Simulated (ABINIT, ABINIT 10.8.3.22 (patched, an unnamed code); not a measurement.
# SrCl2 (Fm-3m): bands and cutoff in G0W0 with ABINIT

Wanted: a converged G0W0 gap of SrCl2 (Fm-3m), or an estimate of the limit.

Program: ABINIT 10.8.3.22 (patched build). Level of theory: PBE and many-body steps on it, plane waves. Results are calculated unless marked as measured.

## 1. Set-up

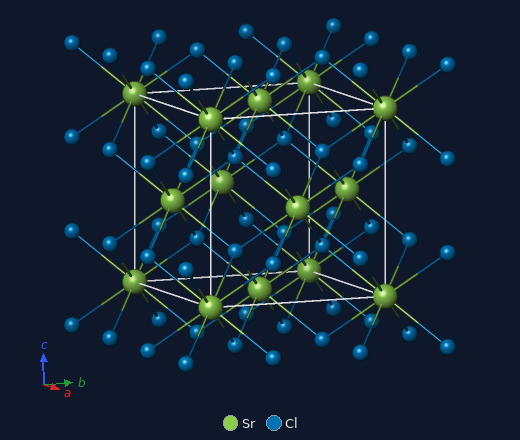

The cell as given, slightly off an axis (strontium green, chlorine blue). This picture shows the conventional cell, with its axes. Some periodic images of atoms are drawn too.

The cell and positions come from the Crystallography Open Database and are kept as given unless a step says otherwise.

## 2. Empty states on the mesh, 2×2×2 mesh, 163 bands

This step: ABINIT 10.8.3.22 (patched build); DFT, PBE, plane waves, norm-conserving pseudopotentials.

The sums over transitions need many empty states on a uniform mesh; this step solves for them.

Contents of run.abi:

```
acell 3*1.0 Angstrom
rprim 
  -0.000000000000 3.488350000000 3.488350000000
  3.488350000000 -0.000000000000 3.488350000000
  3.488350000000 3.488350000000 -0.000000000000
ntypat 2
znucl 38 17
natom 3
typat 1 2 2
xred 
  0.000000000000 0.000000000000 0.000000000000
  0.250000000000 0.250000000000 0.250000000000
  0.750000000000 0.750000000000 0.750000000000
pp_dirpath "pseudos"
pseudos "Sr.upf, Cl.upf"
ecut 28
ngkpt 2 2 2
nshiftk 1
shiftk 0 0 0
kptopt 1
chksymbreak 0
iscf -2
irdden 1
istwfk *1
nband 163
nbdbuf 14
tolwfr 1e-09
nstep 60
prtvol 0
indata_prefix "in"
outdata_prefix "out"
tmpdata_prefix "tmp"
```

Run with:

```
$ abinit run.abi > log
```

Numbers of over 12 decimals in the logs are rounded to 6 here.

The program printed:

```text
.Version 10.8.3.22 of ABINIT. v10.8.2 released Aug 2026.

 Symmetries : space group Fm -3 m (#225); Bravais cF (face-center cubic)
[... echo of the input left out ...]
== DATASET  1 ==================================================================
-   mpi_nproc: 1, omp_nthreads: -1 (-1 if OMP is not activated)

--- !DatasetInfo
iteration_state: {dtset: 1, }
dimensions: {natom: 3, nkpt: 3, mband: 163, nsppol: 1, nspinor: 1, nspden: 1, mpw: 4088, }
cutoff_energies: {ecut:  28.0, pawecutdg:  -1.0, }
[...]
2.64195    2.68519    2.68519    2.68519    2.77694    2.80786    2.81252    2.81252
   2.84292    2.84292    2.84292    2.91767    2.91780    2.91829    2.93530    2.93631
   2.93764    2.93837    2.94532
 prteigrs : prtvol=0 or 1, do not print more k-points.

== END DATASET(S) ==============================================================
================================================================================

 -outvars: echo values of variables after computation  --------
            nband         163
             nkpt           3
          spgroup         225
 [... the other variables as echoed above ...]

 Calculation completed.
```

The job ended after 78 s (1 MPI rank of Arm Neoverse V1, shared host; peak memory 0.11 GiB).

Numbers from this step:

```yaml
gap: 5.343 eV
k_of_the_valence_top: 0.5, 0.5, 0
k_of_the_conduction_bottom: 0, 0, 0
least_direct_gap: 5.512 eV
k_points_computed: 3
lowest_point_of_the_top_converged_band_above_the_valence_top: 73.8969 eV
```

On this mesh the gap is 5.343 eV.

The density comes from a self-consistent run that is not shown.

## 3. Screening, 2×2×2 mesh, 29 bands, screening to 62.6 eV

The RPA dielectric matrix is built and inverted for each q.

This step: RPA screening on PBE, plane waves, norm-conserving pseudopotentials.

Edit run.abi of step 2 so:

```diff
@@ -21,10 +21,11 @@
 chksymbreak 0
-iscf -2
-irdden 1
 istwfk *1
-nband 163
-nbdbuf 14
-tolwfr 1e-09
-nstep 60
-prtvol 0
+occopt 1
+irdwfk 1
+optdriver 3
+nband 29
+ecuteps 2.3
+inclvkb 2
+awtr 1
+symchi 1
 indata_prefix "in"
```

Run with:

```
$ abinit run.abi > log
```

The program printed:

```text
.Version 10.8.3.22 of ABINIT. v10.8.2 released Aug 2026.

 Symmetries : space group Fm -3 m (#225); Bravais cF (face-center cubic)
[... echo of the input left out ...]
== DATASET  1 ==================================================================
-   mpi_nproc: 1, omp_nthreads: -1 (-1 if OMP is not activated)

--- !DatasetInfo
iteration_state: {dtset: 1, }
dimensions: {natom: 3, nkpt: 3, mband: 29, nsppol: 1, nspinor: 1, nspden: 1, mpw: 4088, }
cutoff_energies: {ecut:  28.0, pawecutdg:  -1.0, }
electrons: {nelect:   2.40000000E+01, charge:   0.00000000E+00, occopt:   1.00000000E+00, tsmear:   1.00000000E-02, }

 SCREENING: Calculation of the susceptibility and dielectric matrices

 Based on a program developped by R.W. Godby, V. Olevano, G. Onida, and L. Reining.
 Incorporated in ABINIT by V. Olevano, G.-M. Rignanese, and M. Torrent.
.Using double precision arithmetic ; gwpc =  8

[... cell and pseudopotentials left out ...]
--------------------------------------------------------------------------------

 ==== K-mesh for the wavefunctions ====
 Number of points in the irreducible wedge :     3
[... list of points left out ...]
 Together with 48 symmetry operations and time-reversal symmetry
 yields     8 points in the full Brillouin Zone.

 ==== Q-mesh for the screening function ====
 Number of points in the irreducible wedge :     3
[... list of points left out ...]
 Together with 48 symmetry operations and time-reversal symmetry
 yields     8 points in the full Brillouin Zone.

 setmesh: FFT mesh size selected  =    30x   30x   30
          total number of points  =        27000

 vcoul_init : cutoff-mode = AUXILIARY_FUNCTION
 q-points for optical limit:   1
     1)      0.000010    0.000020    0.000030

- screening: taking advantage of time-reversal symmetry
- Maximum band index for partially occupied states nbvw = 12
- Remaining bands to be divided among processors   nbcw = 17
- Number of bands treated by each node ~17

 Number of electrons calculated from density =   24.0000; Expected =   24.0000
 average of density, n =  0.041891
 r_s =    1.7862
 omega_plasma =   19.7432 [eV]

 calculating chi0 at frequencies [eV] :
  1    0.000000E+00    0.000000E+00
  2    0.000000E+00    1.974321E+01

--------------------------------------------------------------------------------
  q-point number  1        q = ( 0.000000, 0.000000, 0.000000) [r.l.u.]
--------------------------------------------------------------------------------
[... chi0 elements left out ...]
 For q-point:  0.000010 0.000020 0.000030
  dielectric constant =   2.8431
  dielectric constant without local fields =   3.3224

  Average fulfillment of the sum rule on Im[epsilon] for q-point    1 :     31.53  [%]
[... wings left out ...]
  q-point number  2        q = ( 0.500000, 0.000000, 0.000000) [r.l.u.]
--------------------------------------------------------------------------------
[... chi0 elements left out ...]
  Average fulfillment of the sum rule on Im[epsilon] for q-point    2 :     48.17  [%]

 [... 1 further q-points ...]
```

The job ended after 4.2 s (1 MPI rank; peak memory 0.16 GiB).

Numbers from this step:

- ε∞ with local fields, on this mesh, along the program's q direction: 2.843
- the same without local fields: 3.322
- plasma frequency: 19.74 eV
- plane waves in the screening matrix: 113

Local fields lower ε∞ by 14 %. On a Γ-centred mesh this coarse the value itself is usually too large, while a short band sum pulls it down.

## 4. 29 bands, 62.6 eV

The self-energy is evaluated for the states that the input lists, and the levels follow from it, in one-shot runs by the linearised quasiparticle equation.

This step: G0W0 on PBE, plane waves, norm-conserving pseudopotentials.

Edit run.abi of step 3 so:

```diff
@@ -24,8 +24,17 @@
 irdwfk 1
-optdriver 3
+optdriver 4
 nband 29
+gwcalctyp 0
+ecutsigx 28
+symsigma 1
+nkptgw 2
+kptgw 
+  0.5000000000 0.5000000000 0.0000000000
+  0.0000000000 0.0000000000 0.0000000000
+bdgw 
+  10 14
+  10 15
 ecuteps 2.3
-inclvkb 2
-awtr 1
-symchi 1
+irdscr 1
+ppmodel 1
 indata_prefix "in"
```

Run with:

```
$ abinit run.abi > log
```

The program printed:

```text
.Version 10.8.3.22 of ABINIT. v10.8.2 released Aug 2026.

 Symmetries : space group Fm -3 m (#225); Bravais cF (face-center cubic)
[... echo of the input left out ...]
== DATASET  1 ==================================================================
-   mpi_nproc: 1, omp_nthreads: -1 (-1 if OMP is not activated)

--- !DatasetInfo
iteration_state: {dtset: 1, }
dimensions: {natom: 3, nkpt: 3, mband: 29, nsppol: 1, nspinor: 1, nspden: 1, mpw: 4088, }
cutoff_energies: {ecut:  28.0, pawecutdg:  -1.0, }
electrons: {nelect:   2.40000000E+01, charge:   0.00000000E+00, occopt:   1.00000000E+00, tsmear:   1.00000000E-02, }

 SIGMA: Calculation of the GW corrections

 Based on a program developped by R.W. Godby, V. Olevano, G. Onida, and L. Reining.
 Incorporated in ABINIT by V. Olevano, G.-M. Rignanese, and M. Torrent.
.Using double precision arithmetic ; gwpc =  8

[... cell and pseudopotentials left out ...]
--------------------------------------------------------------------------------

 ==== K-mesh for the wavefunctions ====
 Number of points in the irreducible wedge :     3
[... list of points left out ...]
 Together with 48 symmetry operations and time-reversal symmetry
 yields     8 points in the full Brillouin Zone.

 ==== Q-mesh for screening function ====
 Number of points in the irreducible wedge :     3
[... list of points left out ...]
 Together with 48 symmetry operations and time-reversal symmetry
 yields     8 points in the full Brillouin Zone.

 vcoul_init : cutoff-mode = AUXILIARY_FUNCTION
 q-points for optical limit:   1
     1)      0.000010    0.000020    0.000030
 setmesh: FFT mesh size selected  =    45x   45x   45
          total number of points  =        91125

 Number of electrons calculated from density =   24.0000; Expected =   24.0000
 average of density, n =  0.041891
 r_s =    1.7862
 omega_plasma =   19.7432 [eV]

 === KS Band Gaps ===
  >>>> For spin  1
   Minimum direct gap =   5.5119 [eV], located at k-point      :   0.5000  0.5000  0.0000
   Fundamental gap    =   5.3429 [eV], Top of valence bands at :   0.5000  0.5000  0.0000
                                       Bottom of conduction at :   0.0000  0.0000  0.0000
 SIGMA fundamental parameters:
 PLASMON POLE MODEL  1
 number of plane-waves for SigmaX                 4015
 number of plane-waves for SigmaC and W            113
 number of plane-waves for wavefunctions          4015
 number of bands                                    29
 number of independent spin polarizations            1
 number of spinorial components                      1
 number of k-points in IBZ                           3
 number of q-points in IBZ                           3
 number of symmetry operations                      48
 number of k-points in BZ                            8
 number of q-points in BZ                            8
 number of frequencies for dSigma/dE                 9
 frequency step for dSigma/dE [eV]                0.25
 number of omega for Sigma on real axis              0
 max omega for Sigma on real axis  [eV]           0.00
 zcut for avoiding poles [eV]                     0.10

 EPSILON^-1 parameters (SCR file):
 dimension of the eps^-1 matrix on file            113
 dimension of the eps^-1 matrix used               113
 number of plane-waves for wavefunctions          4015
 number of bands                                    29
 number of q-points in IBZ                           3
 number of frequencies                               2
 number of real frequencies                          1
 number of imag frequencies                          1

 matrix elements of self-energy operator (all in [eV])

 Perturbative Calculation

--- !SelfEnergy_ee
iteration_state: {dtset: 1, }
kpoint     : [   0.500,    0.500,    0.000, ]
spin       : 1
KS_gap     :    5.512
QP_gap     :    7.950
Delta_QP_KS:    2.438
data: !SigmaeeData |
     Band     E0 <VxcDFT>   SigX SigC(E0)      Z dSigC/dE  Sig(E)    E-E0       E
       10   1.271 -14.390 -18.136   3.071   0.823  -0.215 -14.946  -0.556   0.716
       11   1.271 -14.390 -18.136   3.071   0.823  -0.215 -14.946  -0.556   0.716
       12   1.668 -14.805 -18.519   3.109   0.824  -0.214 -15.303  -0.498   1.169
       13   7.179  -8.452  -4.054  -2.184   0.876  -0.142  -6.513   1.940   9.119
       14   8.722 -11.003  -5.545  -2.217   0.871  -0.147  -8.179   2.825  11.546

--- !SelfEnergy_ee
iteration_state: {dtset: 1, }
kpoint     : [   0.000,    0.000,    0.000, ]
spin       : 1
KS_gap     :    5.677
QP_gap     :    7.729
Delta_QP_KS:    2.052
data: !SigmaeeData |
     Band     E0 <VxcDFT>   SigX SigC(E0)      Z dSigC/dE  Sig(E)    E-E0       E
       10   1.333 -14.472 -18.305   3.110   0.823  -0.215 -15.067  -0.594   0.739
       11   1.333 -14.472 -18.305   3.110   0.823  -0.215 -15.067  -0.594   0.739
       12   1.333 -14.472 -18.305   3.110   0.823  -0.215 -15.067  -0.594   0.739
       13   7.010  -7.720  -3.616  -2.440   0.876  -0.142  -6.263   1.457   8.468
       14   7.776  -9.730  -4.691  -2.187   0.874  -0.144  -7.237   2.493  10.268
       15   7.776  -9.730  -4.691  -2.187   0.874  -0.144  -7.237   2.493  10.268

== END DATASET(S) ==============================================================
================================================================================

 -outvars: echo values of variables after computation  --------
           etotal      0.0000000000E+00
            nband          29
             nkpt           3
          spgroup         225
 [... the other variables as echoed above ...]

 Calculation completed.
```

Elapsed: 4.2 s, on 1 MPI rank; peak memory 0.18 GiB.

Numbers from this step:

* G0W0 gap on the points computed: 7.299 eV
* starting gap on the mesh: 5.343 eV
* k of the valence top: 0.5, 0.5, 0
* k of the conduction bottom: 0, 0, 0
* Z at the valence top: 0.824
* Z at the conduction bottom: 0.876
* least direct G0W0 gap on the computed points: 7.729 eV

The gap on the mesh goes from 5.34 eV to 7.30 eV, a correction of +1.96 eV.

## 5. Screening, 2×2×2 mesh, 68 bands, screening to 114.3 eV

This step: RPA screening on PBE, plane waves, norm-conserving pseudopotentials.

Edit run.abi of step 4 so:

```diff
@@ -24,17 +24,8 @@
 irdwfk 1
-optdriver 4
-nband 29
-gwcalctyp 0
-ecutsigx 28
-symsigma 1
-nkptgw 2
-kptgw 
-  0.5000000000 0.5000000000 0.0000000000
-  0.0000000000 0.0000000000 0.0000000000
-bdgw 
-  10 14
-  10 15
-ecuteps 2.3
-irdscr 1
-ppmodel 1
+optdriver 3
+nband 68
+ecuteps 4.2
+inclvkb 2
+awtr 1
+symchi 1
 indata_prefix "in"
```

Run with:

```
$ abinit run.abi > log
```

The program printed:

```text
.Version 10.8.3.22 of ABINIT. v10.8.2 released Aug 2026.

 Symmetries : space group Fm -3 m (#225); Bravais cF (face-center cubic)
[... echo of the input left out ...]
== DATASET  1 ==================================================================
-   mpi_nproc: 1, omp_nthreads: -1 (-1 if OMP is not activated)

--- !DatasetInfo
iteration_state: {dtset: 1, }
dimensions: {natom: 3, nkpt: 3, mband: 68, nsppol: 1, nspinor: 1, nspden: 1, mpw: 4088, }
cutoff_energies: {ecut:  28.0, pawecutdg:  -1.0, }
electrons: {nelect:   2.40000000E+01, charge:   0.00000000E+00, occopt:   1.00000000E+00, tsmear:   1.00000000E-02, }

 SCREENING: Calculation of the susceptibility and dielectric matrices

 Based on a program developped by R.W. Godby, V. Olevano, G. Onida, and L. Reining.
 Incorporated in ABINIT by V. Olevano, G.-M. Rignanese, and M. Torrent.
.Using double precision arithmetic ; gwpc =  8

[... cell and pseudopotentials left out ...]
--------------------------------------------------------------------------------

 ==== K-mesh for the wavefunctions ====
 Number of points in the irreducible wedge :     3
[... list of points left out ...]
 Together with 48 symmetry operations and time-reversal symmetry
 yields     8 points in the full Brillouin Zone.

 ==== Q-mesh for the screening function ====
 Number of points in the irreducible wedge :     3
[... list of points left out ...]
 Together with 48 symmetry operations and time-reversal symmetry
 yields     8 points in the full Brillouin Zone.

 setmesh: FFT mesh size selected  =    32x   32x   32
          total number of points  =        32768

 vcoul_init : cutoff-mode = AUXILIARY_FUNCTION
 q-points for optical limit:   1
     1)      0.000010    0.000020    0.000030

- screening: taking advantage of time-reversal symmetry
- Maximum band index for partially occupied states nbvw = 12
- Remaining bands to be divided among processors   nbcw = 56
- Number of bands treated by each node ~56

 Number of electrons calculated from density =   24.0000; Expected =   24.0000
 average of density, n =  0.041891
 r_s =    1.7862
 omega_plasma =   19.7432 [eV]

 calculating chi0 at frequencies [eV] :
  1    0.000000E+00    0.000000E+00
  2    0.000000E+00    1.974321E+01

--------------------------------------------------------------------------------
  q-point number  1        q = ( 0.000000, 0.000000, 0.000000) [r.l.u.]
--------------------------------------------------------------------------------
[... chi0 elements left out ...]
 For q-point:  0.000010 0.000020 0.000030
  dielectric constant =   2.8636
  dielectric constant without local fields =   3.3705

  Average fulfillment of the sum rule on Im[epsilon] for q-point    1 :     60.57  [%]
[... wings left out ...]
  q-point number  2        q = ( 0.500000, 0.000000, 0.000000) [r.l.u.]
--------------------------------------------------------------------------------
[... chi0 elements left out ...]
  Average fulfillment of the sum rule on Im[epsilon] for q-point    2 :     69.26  [%]

 [... 1 further q-points ...]
```

It took 10 s on 1 MPI rank; peak memory 0.2 GiB.

Numbers from this step:

- ε∞ with local fields, on this mesh, along the program's q direction: 2.864
- the same without local fields: 3.370
- plasma frequency: 19.74 eV
- plane waves in the screening matrix: 259

(Continued in part 2 of 2.)

[Paths, hosts, dates, memory and timing lines, banners, echoed tables and standing remarks are left out of the program output.]

[Logs are printed without paths, hosts, clocks, repeated set-up lines and the standing remarks that a program may print on its own settings, such as how far it seeks lower states.]

[Runs of the session that timed out or met a known fault of the program may be left out.]

[Hosts, paths, dates, database ids (printed as entryN), source tags and the programs' standing remarks are cut or masked in the printed files.]

[G0W0 gaps are taken among the corrected bands and points alone; a level outside them can change the order at an edge.]

[Where the unnamed code stands beside ABINIT at settings called matched, ABINIT's density can come from a denser mesh and the files from another edition; pairs whose starting gaps differed by over 0.03 eV were left out, so agreement reads better than it is.]
